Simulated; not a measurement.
## Run report: CHSeSi, single-point calculation

System: CHSeSi, multiplicity 2.
Method: UKS B3LYP-D4/def2-TZVPP.

The geometry is a minimum found at another level. The geometry comes from this level: PBE0-D4/def2-TZVP.

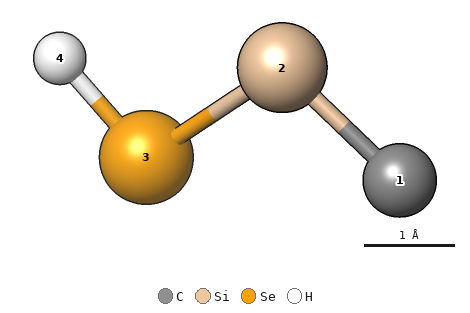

**Figure 1.** The structure (ball-and-stick view, seen at a tilt; atoms are numbered from 1 in the order of the input). Bond lengths as drawn: C–Si 1.82 Å, H–Se 1.47 Å and Se–Si 2.26 Å.

### Summary

```json
{"quantity": "outcome", "value": "converged"}
{"quantity": "total energy", "value": "−74277.4306 eV"}
{"quantity": "mean-field energy", "value": "−74277.2402 eV"}
{"quantity": "dispersion energy", "value": "−0.1904 eV"}
{"quantity": "⟨S²⟩", "value": "1.230"}
{"quantity": "SCF solution under orbital rotations", "value": "stable"}
{"quantity": "hardware", "value": "2 threads of Intel Xeon @ 2.50GHz, 11 GiB of memory available, shared host"}
{"quantity": "wall time", "value": "19 s (CPU time 37 s)"}
{"quantity": "peak memory", "value": "0.54 GiB"}
```

### Remarks

⟨S²⟩ is 1.23 against 0.75 for a pure state: the solution is spin-contaminated.

### Input
```yaml
crystal:
  periodic: [false, false, false]
  atoms:
    - {symbol: C, position_ang: [-1.916240, 0.908319, 0.598401]}
    - {symbol: Si, position_ang: [-0.568454, -0.280942, 0.871318]}
    - {symbol: Se, position_ang: [0.736679, 0.191525, -0.911222]}
    - {symbol: H, position_ang: [1.748025, -0.818903, -0.558497]}
basis:
  gaussian: {orbitals: def2-TZVPP}
magnetization: {spin_polarized: true, initial_magnetization: 1}
hamiltonian: {xc: {name: B3LYP}, dispersion: d4}
```

Run as:
```bash
dft run in.yaml --threads 2 --pin off --events-out ev --progress --plain --max-ram 4352MiB
```

### Output
```
Functional definition: B3LYP
  name "B3LYP"
  cite "Stephens, Devlin, Chabalowski & Frisch, J. Phys. Chem. 98, 11623 (1994) doi:10.1021/j100096a001"
  cite "Becke, Phys. Rev. A 38, 3098 (1988) doi:10.1103/PhysRevA.38.3098"
  cite "Lee, Yang & Parr, Phys. Rev. B 37, 785 (1988) doi:10.1103/PhysRevB.37.785"
  cite "Vosko, Wilk & Nusair, Can. J. Phys. 58, 1200 (1980) doi:10.1139/p80-159"
  parameter a0 = 0.2
  parameter ax = 0.72
  parameter ac = 0.81
  exchange = (1 - a0 - ax)*slater_x + ax*b88_x + a0*exact_x
  correlation = (1 - ac)*vwn_rpa_c + ac*lyp_c
939 factors; their error is unknown
mean field evaluation 1: about -74263.6750 eV, gradient 4.7e1 eV
mean field evaluation 2: about -74179.4610 eV, gradient 8.7e1 eV
mean field evaluation 4: about -74276.0961 eV, gradient 1.1e1 eV
mean field evaluation 8: about -74276.8180 eV, gradient 3.2e-1 eV
mean field evaluation 16: about -74277.2392 eV, gradient 2.4e-1 eV
mean field evaluation 32: about -74276.9998 eV, gradient 3.2e0 eV
mean field -74277.23995335 eV, -2729.6382213640 hartree, gradient 5.4e-6 eV, S^2 1.229706; 7 other end points of the search recorded, 0 dependent functions left out
reference -74277.24017490 eV, -2729.6382295060 hartree; 28, 27 occupied and 107, 108 virtual orbitals, 939 factors
Total energy: -74277.43060922 eV, -2729.6452278381 hartree
```
